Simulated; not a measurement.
# YNi5: the cost of one run

Method: reference: DFT LDA, plane waves, PAW, scalar-relativistic, no spin polarisation.

2 further runs of the same task are left out: 1 that didn't finish, 1 set aside as unsound or not needed.

## Step 1: The system as given

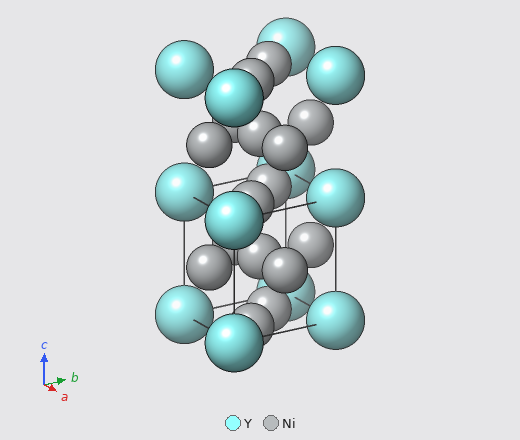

The starting structure, seen slightly off an axis (yttrium light teal, nickel light grey). 1×1×2 cells are drawn. Atoms on the faces are drawn again on the opposite ones.

As a file:

```cif
data_structure
_symmetry_space_group_name_H-M 'P 1'
_symmetry_Int_Tables_number 1
_cell_length_a 4.7929
_cell_length_b 4.7929
_cell_length_c 3.8838
_cell_angle_alpha 90.000
_cell_angle_beta 90.000
_cell_angle_gamma 120.000
_cell_volume 77.27
loop_
_atom_site_label
_atom_site_type_symbol
_atom_site_fract_x
_atom_site_fract_y
_atom_site_fract_z
_atom_site_occupancy
Y1 Y 0.00000 0.00000 0.00000 1
Ni1 Ni 0.50000 0.00000 0.50000 1
Ni2 Ni 0.50000 0.50000 0.50000 1
Ni3 Ni 0.00000 0.50000 0.50000 1
Ni4 Ni 0.33330 0.66670 0.00000 1
Ni5 Ni 0.66660 0.33330 0.00000 1
```

## Step 2: Reference

input.yaml reads:

```yaml
crystal:
  lattice:
    - [4.79293618, 0.0, 0.0]
    - [-2.39646809, 4.15080132, 0.0]
    - [0.0, 0.0, 3.88376065]
  atoms:
    - { symbol: "Y", position: [0.0, 0.0, 0.0] }
    - { symbol: Ni, position: [0.5, 0.0, 0.5] }
    - { symbol: Ni, position: [0.5, 0.5, 0.5] }
    - { symbol: Ni, position: [0.0, 0.5, 0.5] }
    - { symbol: Ni, position: [0.3333, 0.6667, 0.0] }
    - { symbol: Ni, position: [0.6666, 0.3333, 0.0] }
  symmetry: { tolerance: 0.0003 }
kpoints:
  mp_grid: { grid: [4, 4, 5], shift: [0, 0, 0] }
magnetization:
  spin_polarized: false
scf:
  occupations: { method: fermi_dirac }
hamiltonian:
  pseudopotentials: { kind: paw }
  xc: lda
basis:
  ecutwfc: 420
output:
  forces: true
  stress: true
  eigenvalues: true
```

Started as:

```
$ dft run input.yaml --threads 1 --pin off --max-ram 2560MiB --backend cpu --events-out ev --progress --plain --runs-dir out
```

What time and memory should one allow on 1 thread of Arm Neoverse V1, shared host?

About 4.6 s, with a peak of 0.35 GiB.
